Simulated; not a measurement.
# NaSiH₂+ (SMILES [Na][SiH2+]): single points off equilibrium

Aim: energy, forces and dipole at a structure displaced at random from a GFN2-xTB minimum, from CCSD(T) and from density functionals.

Computed with an electronic-structure code, Gaussian basis. Level: single points in def2-TZVPP.

Correlated methods freeze the cores. The outer core shell of Li, Na, Mg and K is correlated.

## Step 1: The starting structure

SMILES `[Na][SiH2+]`, 4 atoms, charge 1, spin multiplicity 1.

Atoms are counted from 1 here; the program's logs count them from 0.

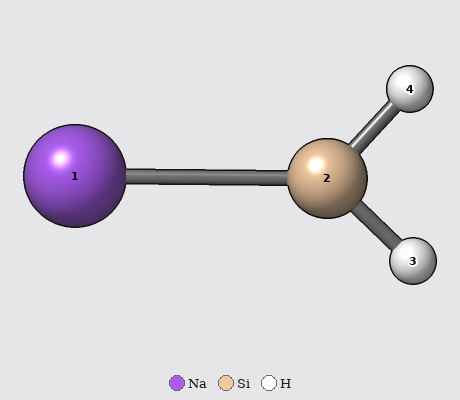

As it starts; sodium purple, silicon light orange, hydrogen white; atoms are numbered from 1 in the order of the file.

Coordinates:

```
Na   -2.6015    1.1254   -0.2110
Si    0.2767   -0.1599    0.0685
H     0.9855   -1.3420   -0.5234
H     1.5796    0.3700    0.6571
```

## Step 2: CCSD(T)/def2-TZVPP

The input, run/in.yaml:

```yaml
crystal:
  periodic: [false, false, false]
  atoms:
    - {symbol: Na, position_ang: [-2.601500, 1.125400, -0.211000]}
    - {symbol: Si, position_ang: [0.276700, -0.159900, 0.068500]}
    - {symbol: H, position_ang: [0.985500, -1.342000, -0.523400]}
    - {symbol: H, position_ang: [1.579600, 0.370000, 0.657100]}
basis:
  gaussian: {orbitals: def2-TZVPP}
total_charge: 1
correlation: {method: ccsd_t}
output: {forces: true}
```

The command line of these runs was not kept.

Standard output, cut to the lines that bear on the results:

```text
Functional definition: HF
  name "HF"
  cite "Fock, Z. Phys. 61, 126 (1930) doi:10.1007/BF01340294"
  parent pbe
[...]
680 factors; integrals over basis functions are off by at most 6.4e-4 eV
[...]
mean field -12291.98250533 eV, -451.7220252661 hartree, gradient 4.6e-6 eV, S^2 0.000000; 0 other end points of the search recorded, 0 dependent functions left out; unrestricted orbitals would lower it
[...]
6 core orbitals not correlated: weight in the atoms' cores, before any rotation towards them, 1.000 or more for the frozen orbitals, at most 0.000 for the correlated occupied ones
reference -12291.98250533 eV, -451.7220252661 hartree; 7, 7 occupied and 89, 89 virtual orbitals, 680 factors
second order -7.29360501 eV of doubles, -0.00000000 eV of singles
cycle   1  -7.87478741 eV  change   -5.8e-1 eV  update   6.5e-2
[...]
cycle  12  -8.14372420 eV  change    1.2e-6 eV  update   3.6e-6
perturbative correction -0.15173164 eV, -0.0055760348 hartree
[...]
Total energy: -12300.27796117 eV, -452.0268776451 hartree
Atom 0 at    -2.601500     1.125400    -0.211000 Å, force     0.148458    -0.092167     0.041610 eV/Å
Atom 1 at     0.276700    -0.159900     0.068500 Å, force     0.809995     0.082723     0.019284 eV/Å
Atom 2 at     0.985500    -1.342000    -0.523400 Å, force    -0.386238    -0.112080    -0.083186 eV/Å
Atom 3 at     1.579600     0.370000     0.657100 Å, force    -0.572216     0.121524     0.022291 eV/Å
Dipole moment:    -1.287785     0.559456    -0.116734 e Å
```

It took 4.5 s on 4 threads, shared host; peak memory 0.55 GiB.

## Step 3: PBE0-D4/def2-TZVPP

run/in.yaml, as its differences from that of step 2:

```diff
@@ -10,3 +10,3 @@
 total_charge: 1
-correlation: {method: ccsd_t}
-output: {forces: true}
+hamiltonian: {xc: pbe0, dispersion: d4}
+output: {forces: true, orbitals: {seedname: orbitals}}
```

The log in run was not kept; the run's report gives a total energy of -12313.052255 eV.

Run time: 0.5 s. Hardware: 4 threads, shared host; peak memory 0.15 GiB.

## Step 4: wB97M-V/def2-TZVPP

run/in.yaml, as its differences from that of step 3:

```diff
@@ -10,3 +10,3 @@
 total_charge: 1
-hamiltonian: {xc: pbe0, dispersion: d4}
-output: {forces: true, orbitals: {seedname: orbitals}}
+hamiltonian: {xc: {name: wB97M-V}}
+output: {forces: true}
```

Standard output, cut to the lines that bear on the results:

```text
Functional definition: wB97M-V
  name "wB97M-V"
  cite "Mardirossian & Head-Gordon, J. Chem. Phys. 144, 214110 (2016) doi:10.1063/1.4952647"
  cite "Becke, J. Chem. Phys. 107, 8554 (1997) doi:10.1063/1.475007"
  cite "Vydrov & Van Voorhis, J. Chem. Phys. 133, 244103 (2010) doi:10.1063/1.3521275"
  # Of w^i u^j: cxij and so on, Table III.
[...]
  gx(w, u) = 1 - cx + cx01*u + cx10*w
  gss(w, u) = css00 + css04*u^4 + css10*w + css20*w^2 + css43*w^4*u^3
  gos(w, u) = cos00 + cos10*w + (cos20 + cos21*u)*w^2 + (cos60 + cos61*u)*w^6
[...]
      + integral(e_c_pw_mod_opposite_spin*gos(b97_w_opposite, b97_u_opposite)) + vv10(b, c)
686 factors; their error is unknown
220 factors; integrals over basis functions are off by at most 3.6e-5 eV
[...]
mean field -12318.11154039 eV, -452.6822495935 hartree, gradient 6.4e-5 eV, S^2 0.000000; 0 other end points of the search recorded, 0 dependent functions left out
[...]
reference -12318.11159709 eV, -452.6822516772 hartree; 13, 13 occupied and 89, 89 virtual orbitals, 686 factors
Total energy: -12318.11159709 eV, -452.6822516772 hartree
Atom 0 at    -2.601500     1.125400    -0.211000 Å, force     0.161774    -0.098556     0.043161 eV/Å
Atom 1 at     0.276700    -0.159900     0.068500 Å, force     0.857629     0.069405     0.016192 eV/Å
Atom 2 at     0.985500    -1.342000    -0.523400 Å, force    -0.395239    -0.038318    -0.038506 eV/Å
Atom 3 at     1.579600     0.370000     0.657100 Å, force    -0.624165     0.067469    -0.020847 eV/Å
Dipole moment:    -1.266587     0.548154    -0.113562 e Å
```

Wall time 1.9 s (4 threads, shared host); peak memory 0.22 GiB.

## Step 5: r2SCAN-D4/def2-TZVPP

run/in.yaml, as its differences from that of step 4:

```diff
@@ -10,3 +10,3 @@
 total_charge: 1
-hamiltonian: {xc: {name: wB97M-V}}
+hamiltonian: {xc: r2scan, dispersion: d4}
 output: {forces: true}
```

The log in run was not kept; the run's report gives a total energy of -12317.516000 eV.

Wall time 0.9 s (4 threads, shared host); peak memory 0.13 GiB.

## Step 6: PBE-D4/def2-TZVPP

run/in.yaml, as its differences from that of step 5:

```diff
@@ -10,3 +10,3 @@
 total_charge: 1
-hamiltonian: {xc: r2scan, dispersion: d4}
+hamiltonian: {xc: pbe, dispersion: d4}
 output: {forces: true}
```

The log in run was not kept; the run's report gives a total energy of -12311.831232 eV.

Run time: 0.45 s. Hardware: 4 threads, shared host; peak memory 0.11 GiB.

## Step 7: BLYP-D4/def2-TZVPP

run/in.yaml, as its differences from that of step 6:

```diff
@@ -10,3 +10,3 @@
 total_charge: 1
-hamiltonian: {xc: pbe, dispersion: d4}
+hamiltonian: {xc: {name: BLYP}, dispersion: d4}
 output: {forces: true}
```

The log in run was not kept; the run's report gives a total energy of -12319.323738 eV.

It took 0.5 s on 4 threads, shared host; peak memory 0.11 GiB.

## Step 8: BHLYP-D4/def2-TZVPP

run/in.yaml, as its differences from that of step 7:

```diff
@@ -10,3 +10,3 @@
 total_charge: 1
-hamiltonian: {xc: {name: BLYP}, dispersion: d4}
+hamiltonian: {xc: {name: BHLYP}, dispersion: d4}
 output: {forces: true}
```

The log in run was not kept; the run's report gives a total energy of -12319.158138 eV.

Run time: 0.6 s. Hardware: 4 threads, shared host; peak memory 0.15 GiB.

## Step 9: Side by side

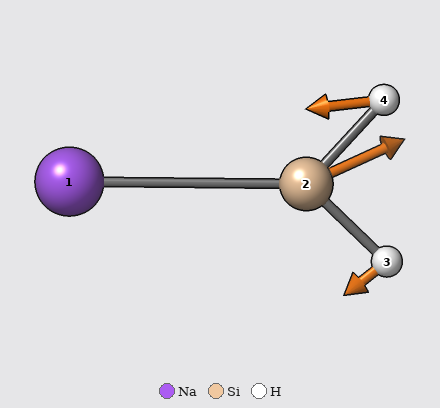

Forces at CCSD(T); the longest arrow is 0.81 eV/Å.

| method | RMS force component (eV/Å) | RMS error against CCSD(T) (eV/Å) | angle to CCSD(T) forces (°) |
| --- | --- | --- | --- |
| CCSD(T) | 0.317 | reference | reference |
| PBE0-D4 | 0.281 | 0.050 | 6.6 |
| wB97M-V | 0.333 | 0.038 | 6.1 |
| r2SCAN-D4 | 0.268 | 0.057 | 5.7 |
| PBE-D4 | 0.215 | 0.161 | 27.5 |
| BLYP-D4 | 0.269 | 0.107 | 18.8 |
| BHLYP-D4 | 0.440 | 0.155 | 14.6 |

Energy less the free neutral atoms in their ground states at the same level (atoms from separate runs):

Differences are taken before rounding.

| method | rung | energy less atoms (kJ/mol) | from CCSD(T) (kJ/mol) |
| --- | --- | --- | --- |
| PBE-D4 | GGA | -180.9 | +20.4 |
| BLYP-D4 | GGA | -200.7 | +0.5 |
| r2SCAN-D4 | meta-GGA | -196.5 | +4.7 |
| PBE0-D4 | hybrid | -182.2 | +19.1 |
| BHLYP-D4 | hybrid | -205.7 | -4.5 |
| wB97M-V | range-separated hybrid | -221.6 | -20.4 |
| Hartree-Fock | wavefunction | -51.8 | +149.5 |
| MP2 | wavefunction | -178.6 | +22.7 |
| CCSD | wavefunction | -198.8 | +2.5 |
| CCSD(T) | wavefunction | -201.2 | 0 |

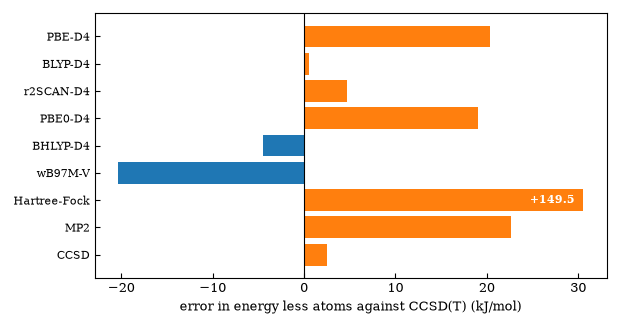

How far each level lands from CCSD(T). Bars with a number in them are cut short.

Cost and force error (times from a shared host):

| method | time | RMS force error (eV/Å) |
| --- | --- | --- |
| CCSD(T) | 4.5 s | 0 |
| PBE0-D4 | 0.5 s | 0.050 |
| wB97M-V | 1.9 s | 0.038 |
| r2SCAN-D4 | 0.9 s | 0.057 |
| PBE-D4 | 0.45 s | 0.161 |
| BLYP-D4 | 0.5 s | 0.107 |
| BHLYP-D4 | 0.6 s | 0.155 |

## Step 10: Results

| quantity | value |
| --- | --- |
| energy less free atoms, CCSD(T)/def2-TZVPP | -201.2 kJ/mol |
| RMS force component | 0.215 to 0.440 eV/Å over the methods |
| RMS force error | PBE0-D4 0.050, wB97M-V 0.038, r2SCAN-D4 0.057, PBE-D4 0.161, BLYP-D4 0.107, BHLYP-D4 0.155 eV/Å |
| HOMO and LUMO, PBE0-D4 | -11.89 and -7.51 eV |
| T1 diagnostic | 0.010 |

Against CCSD(T) the functionals' energies less atoms differ by -20.4 to +20.4 kJ/mol, PBE-D4 by +20.4 kJ/mol. The reference is not at the basis limit: in triple zeta CCSD(T) underbinds, which counts against methods that bind more; the gaps are no ranking. The forces of wB97M-V come nearest to CCSD(T), those of PBE-D4 are farthest. Frozen-core CCSD(T) forces in triple zeta carry basis errors of their own, and this is one geometry, so small gaps rank nothing. The restricted Hartree–Fock reference is unstable towards an unrestricted one at one or more of these structures.
